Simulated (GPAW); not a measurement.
## Cost against accuracy in the optics of WC (Qusongite)

Aim: to see which settings the spectrum of WC (Qusongite) depends on, and what each costs.

Calculated with GPAW 26.7.0; DFT, PBE, plane-wave PAW (GPAW data sets), scalar-relativistic, RPA, optical limit.

### Step 1. The starting structure

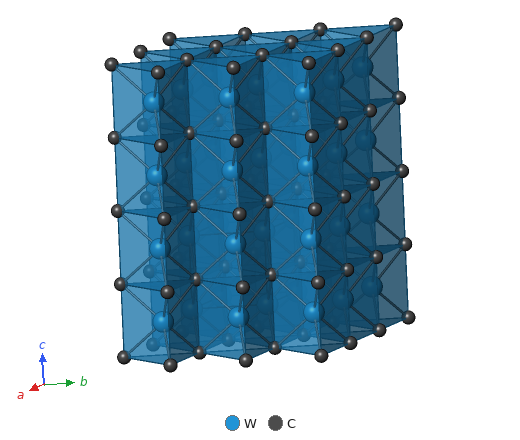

Start, viewed slightly off an axis; tungsten blue, carbon dark grey. 2×2×3 cells are drawn. Some periodic images of atoms are drawn too.

### Step 2. Ground state

The self-consistent density comes first; it also tells whether there is a gap, which decides the occupations and the need for a Drude term.

This step: DFT, PBE, plane-wave PAW (GPAW data sets), scalar-relativistic, ground state (GPAW 26.7.0).

The input, gs.py:

```python
from ase import Atoms
from ase.dft.bandgap import bandgap
from gpaw import GPAW, PW, FermiDirac

atoms = Atoms(['W', 'C'],
              cell=[[2.906500000000, 0.000000000000, 0.000000000000],
                    [-1.453250000000, 2.517102836100, 0.000000000000],
                    [0.000000000000, 0.000000000000, 2.836600000000]],
              scaled_positions=[[0.000000000000, 0.000000000000, 0.000000000000],
                                [0.666666666667, 0.333333333333, 0.500000000000]],
              pbc=[True, True, True])
atoms.calc = GPAW(mode=PW(500), xc='PBE', kpts={'size': (9, 9, 8), 'gamma': True},
                  occupations=FermiDirac(0.05), maxiter=150, txt='gs.txt')
print('energy (eV)', atoms.get_potential_energy())
print('Fermi level (eV)', atoms.calc.get_fermi_level())
print('valence electrons', atoms.calc.get_number_of_electrons())
print('gap (eV)', bandgap(atoms.calc, output=None)[0])
print('direct gap (eV)', bandgap(atoms.calc, direct=True, output=None)[0])
atoms.calc.write('gs.gpw')
```

Command:

```
> OMP_NUM_THREADS=1 python gs.py
```

Numbers of over 12 decimals in the logs are rounded to 6 here.

The log of the run:

```text
__  _  _
 | _ |_)|_||  |
 |__||  | ||/\| - 26.7.0

Versions:
  Python: 3.12.14
  ASE:    3.29.0
  Numpy:  2.5.5
  Scipy:  1.18.1
  Libxc:  7.0.0

Input parameters:
  mode=PW(ecut=500.0),
  kpts=MonkhorstPack(size=(9, 9, 8), gamma=True),
  maxiter=150,
  occupations=Occupations(name='fermi-dirac', width=0.05, fixmagmom=False),
  xc=XC(name='PBE')

Diagonalizing LCAO Hamiltonian
Converting LCAO to pw mode

           C

[...]
| band index |      eig [eV] | occ [0-2] |
|          0 |       -59.645 |     2.000 |
|          1 |       -23.896 |     2.000 |
|          2 |       -23.782 |     2.000 |
[...]
|         13 |        20.554 |     0.000 |
|         14 |        28.533 |     0.000 |

No gap
No difference between direct/indirect transitions

--- standard output ---
energy (eV) -21.099436
Fermi level (eV) 14.137174
valence electrons 18.0
gap (eV) 0.0
direct gap (eV) 0.0
[key lines of the parts left out:]
Converged in 8 steps
Free energy:     -21.101186
dipole moment: (-4.689535, -9.808499, -10.578499)  # |e|*Ang
```

Elapsed: 6.9 s, on 1 thread of Arm Neoverse V2, shared host; peak memory 0.13 GiB.

Read-outs, printed or worked out from the files:

| Quantity | Value |
| --- | --- |
| energy | -21.10 eV |
| Fermi energy | 14.14 eV |
| electrons | 18 |

There are states at the Fermi level within the smearing, so the occupations stay smeared and the carriers get a Drude term.

### Step 3. Bands for the response

The response needs many more empty bands than the density does.

This step: DFT, PBE, plane-wave PAW (GPAW data sets), scalar-relativistic, bands at fixed density (GPAW 26.7.0).

The input, nscf.py:

```python
from ase.dft.bandgap import bandgap
from gpaw import GPAW, FermiDirac

calc = GPAW('gs.gpw').fixed_density(kpts={'size': (14, 14, 12), 'gamma': True}, nbands=28, convergence={'bands': 22},
                                    occupations=FermiDirac(0.05), txt='nscf.txt')
print('gap (eV)', bandgap(calc, output=None)[0])
print('direct gap (eV)', bandgap(calc, direct=True, output=None)[0])
print('top band over the Fermi level (eV)', min(calc.get_eigenvalues(kpt=k)[21] for k in range(len(calc.get_ibz_k_points()))) - calc.get_fermi_level())
calc.write('full.gpw', mode='all')
```

Command:

```
> OMP_NUM_THREADS=1 python nscf.py
```

The log of the run:

```text
Diagonalizing LCAO Hamiltonian
Converting LCAO to pw mode
convergence criteria:
- Maximum integral of absolute [eigenst]ate change: 4e-08 eV^2 / valence electron
maximum number of iterations: 150

SCF iterations
|iter     |      energy | eigst |  dens |
|iter:   1||             | +2.59 |       |
|iter:   2||             | +0.38 |       |
|iter:   3||             | -1.76 |       |
|iter:   4||             | -3.45 |       |
|iter:   5||             | -5.38 |       |
|iter:   6||             | -6.97 |       |
|iter:   7||             | -7.91c|       |
SCF steps: 7
  __  _  _
 | _ |_)|_||  |
 |__||  | ||/\| - 26.7.0

Versions:
  Python: 3.12.14
  ASE:    3.29.0
  Numpy:  2.5.5
  Scipy:  1.18.1
  Libxc:  7.0.0

Input parameters:
  mode=PW(ecut=500.0),
  convergence={'bands': 22},
  gpts=array([15, 15, 15]),
  kpts=MonkhorstPack(size=(14, 14, 12), gamma=True),
  maxiter=150,
  nbands=28,
  occupations=Occupations(name='fermi-dirac', width=0.05, fixmagmom=False),
  parallel={},
  xc=XC(name='PBE')

--- standard output ---
gap (eV) 0.0
direct gap (eV) 0.0
top band over the Fermi level (eV) 29.118233
```

It took 24 s on 1 thread; peak memory 0.19 GiB.

### Step 4. Dielectric function, RPA

Local fields let the induced charge screen the field inside the cell, which as a rule lowers ε, most along directions where the density is uneven.

This step: DFT, PBE, plane-wave PAW (GPAW data sets), scalar-relativistic, RPA, optical limit (GPAW 26.7.0).

The input, df.py:

```python
from gpaw.response.df import DielectricFunction

df = DielectricFunction('full.gpw', frequencies={'type': 'nonlinear', 'domega0': 0.03, 'omega2': 8},
                        ecut=60,
                        eta=0.15,
                        nbands=22,
                        rate=0.1,
                        txt='df.txt')
for direction in ['x', 'z']:
    df.get_dielectric_function(xc='RPA', direction=direction, filename=f'df_{direction}.csv')
```

Command:

```
> OMP_NUM_THREADS=1 python df.py
```

The log of the run:

```text
Using integrator: PointIntegrator
NonLinearFrequencyDescriptor(from 0.000 to 107.836 eV, 547 points)
Nonperiodic BCs:  [False False False]
Using integrator: PointIntegrator
NonLinearFrequencyDescriptor(from 0.000 to 107.836 eV, 547 points)
Nonperiodic BCs:  [False False False]
Using integrator: PointIntegrator

Calculating chi0 body with:
    Ground state adapter containing:
    Number of spins: 1
    Number of kpoints: 2352
    Number of irreducible kpoints: 168
    Number of completely occupied states: 8
    Number of partially occupied states: 10

[...]
Integral kind: spectral function wings

Calculating drude chi0 with:
    Number of frequency points:547
    Plasma frequency decay rate: 0.1 eV

    Ground state adapter containing:
    Number of spins: 1
    Number of kpoints: 2352
    Number of irreducible kpoints: 168
    Number of completely occupied states: 8
    Number of partially occupied states: 10

Symmetries of q_c:
    Direct symmetries (Uq -> q): 12
    Indirect symmetries (TUq -> q): 12
In total 24 allowed symmetries.

168 groups of equivalent kpoints. 92.857143% reduction.

Integral kind: intraband
Plasma frequency:
[[3.18+0.j 0.  -0.j 0.  +0.j]
 [0.  -0.j 3.18+0.j 0.  +0.j]
 [0.  +0.j 0.  +0.j 1.97+0.j]]
```

The job ended after 5.9 s (1 thread; peak memory 0.23 GiB).

The Im ε has structure finer than the step of the table below, so its rows give means over 1 eV, whole bins alone (the curve runs from 0.305 to 21.9 eV). Peaks (eV: height): E ∥ x 4.0: 16.4, 7.2: 12.5; E ∥ z 2.1: 15.5, 3.0: 21.8, 3.7: 20.1, 5.2: 15.7, 5.8: 15.3, 7.3: 16.9.

Sum at mesh points, not converged in k. Im ε against photon energy; means over each step:

| photon energy (eV) | E ∥ x | E ∥ z |
| --- | --- | --- |
| 1 | 9.04 | 4.51 |
| 2 | 9.31 | 11.9 |
| 3 | 14.1 | 19.1 |
| 4 | 15.7 | 15.5 |
| 5 | 13.1 | 13.9 |
| 6 | 9.52 | 12.5 |
| 7 | 11.7 | 13.5 |
| 8 | 11.3 | 10.6 |
| 9 | 7.82 | 5.11 |
| 10 | 5.87 | 3.95 |
| 11 | 4.78 | 3.89 |
| 12 | 3.47 | 4.81 |
| 13 | 1.87 | 4.39 |
| 14 | 1.90 | 3.25 |
| 15 | 2.10 | 2.91 |
| 16 | 2.35 | 1.71 |
| 17 | 1.83 | 1.24 |
| 18 | 1.66 | 1.37 |
| 19 | 0.976 | 1.03 |
| 20 | 0.973 | 0.958 |
| 21 | 0.836 | 1.07 |

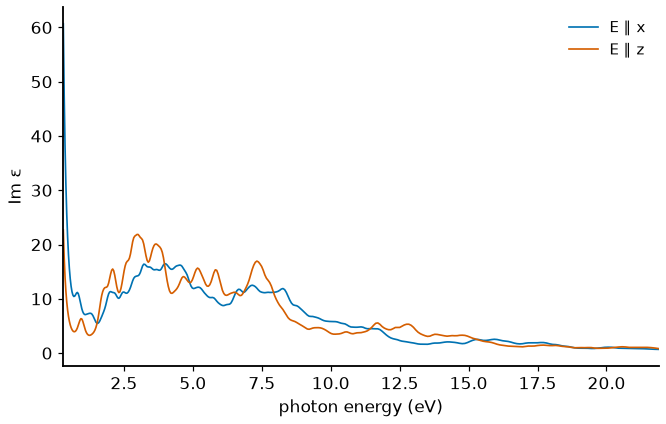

Im ε against photon energy.

### Step 5. ALDA kernel

ALDA on top of RPA lets exchange and correlation respond too.

This step: DFT, PBE, plane-wave PAW (GPAW data sets), scalar-relativistic, linear-response TDDFT with the ALDA kernel, optical limit (GPAW 26.7.0).

Edit df.py of step 4 so:

```diff
@@ -9,2 +9,2 @@
 for direction in ['x', 'z']:
-    df.get_dielectric_function(xc='RPA', direction=direction, filename=f'df_{direction}.csv')
+    df.get_dielectric_function(xc='ALDA', direction=direction, filename=f'df_{direction}.csv')
```

Command:

```
> OMP_NUM_THREADS=1 python df.py
```

The log of the run:

```text
Using integrator: PointIntegrator
NonLinearFrequencyDescriptor(from 0.000 to 107.836 eV, 547 points)
Nonperiodic BCs:  [False False False]
Using integrator: PointIntegrator
NonLinearFrequencyDescriptor(from 0.000 to 107.836 eV, 547 points)
Nonperiodic BCs:  [False False False]
Using integrator: PointIntegrator

Calculating chi0 body with:
    Ground state adapter containing:
    Number of spins: 1
    Number of kpoints: 2352
    Number of irreducible kpoints: 168
    Number of completely occupied states: 8
    Number of partially occupied states: 10

[...]
Integral kind: spectral function wings

Calculating drude chi0 with:
    Number of frequency points:547
    Plasma frequency decay rate: 0.1 eV

    Ground state adapter containing:
    Number of spins: 1
    Number of kpoints: 2352
    Number of irreducible kpoints: 168
    Number of completely occupied states: 8
    Number of partially occupied states: 10

Symmetries of q_c:
    Direct symmetries (Uq -> q): 12
    Indirect symmetries (TUq -> q): 12
In total 24 allowed symmetries.

168 groups of equivalent kpoints. 92.857143% reduction.

Integral kind: intraband
Plasma frequency:
[[3.18+0.j 0.  -0.j 0.  +0.j]
 [0.  -0.j 3.18+0.j 0.  +0.j]
 [0.  +0.j 0.  +0.j 1.97+0.j]]
```

The job ended after 7 s (1 thread; peak memory 0.42 GiB).

The runs together, line E ∥ x. Im ε, E ∥ x against photon energy; read off at these points:

| photon energy (eV) | base run | ALDA kernel |
| --- | --- | --- |
| 1.0 | 7.78 | 7.80 |
| 2.0 | 11.3 | 11.4 |
| 3.0 | 14.2 | 14.3 |
| 3.2 | 16.2 | 16.3 |
| 4.0 | 16.4 | 16.4 |
| 5.0 | 11.9 | 11.8 |
| 6.0 | 8.97 | 8.94 |
| 7.0 | 11.9 | 12.0 |
| 7.2 | 12.4 | 12.5 |
| 8.0 | 11.2 | 11.4 |
| 9.0 | 7.75 | 7.81 |
| 10.0 | 5.81 | 5.81 |
| 11.0 | 4.78 | 4.77 |
| 12.0 | 3.41 | 3.35 |
| 13.0 | 1.86 | 1.84 |
| 14.0 | 1.91 | 1.94 |
| 15.0 | 2.03 | 2.07 |
| 16.0 | 2.51 | 2.57 |
| 17.0 | 1.76 | 1.78 |
| 18.0 | 1.63 | 1.65 |
| 19.0 | 0.902 | 0.909 |
| 20.0 | 1.07 | 1.12 |
| 21.0 | 0.834 | 0.841 |

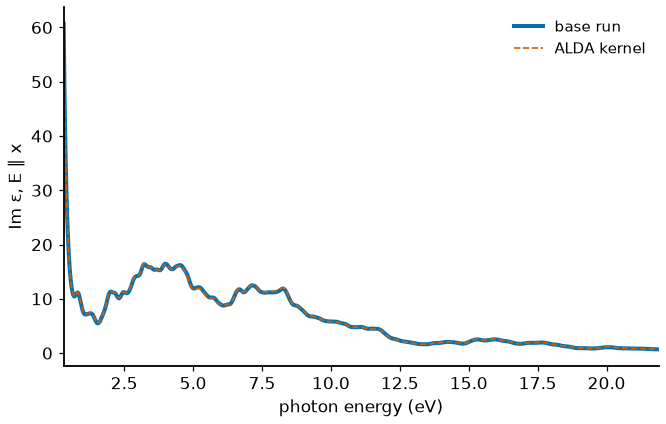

Im ε, E ∥ x against photon energy.

### Step 6. Outcome

In words: The carriers' damping of 0.1 eV is typed, not computed; it shapes the response at the lowest energies. Spin-orbit coupling is left out although heavy atoms are present. In this version of GPAW the matrix elements of the optical limit are incomplete, which can lower ε − 1 by up to a tenth where first-row anions or d states rule, and shift it by more in d metals. GPAW's carrier term has the form −ωp²/(ω + i·rate)², which damps like twice the rate and fails at low energy, so the curves leave the lowest energies out. In the base run the sum runs over mesh points 0.18 Å⁻¹ apart with no interpolation, so peaks are partly noise of the mesh, and the Drude plasma energy, a sum over the Fermi surface, isn't converged.

[Machine, clock and banner lines and Python warnings are left out of the logs.]

[Logs are printed without paths, hosts, clocks, repeated set-up lines and the standing remarks that a program may print on its own settings, such as how far it seeks lower states.]

[Hosts, paths, dates, database ids (printed as entryN), source tags and the programs' standing remarks are cut or masked in the printed files.]
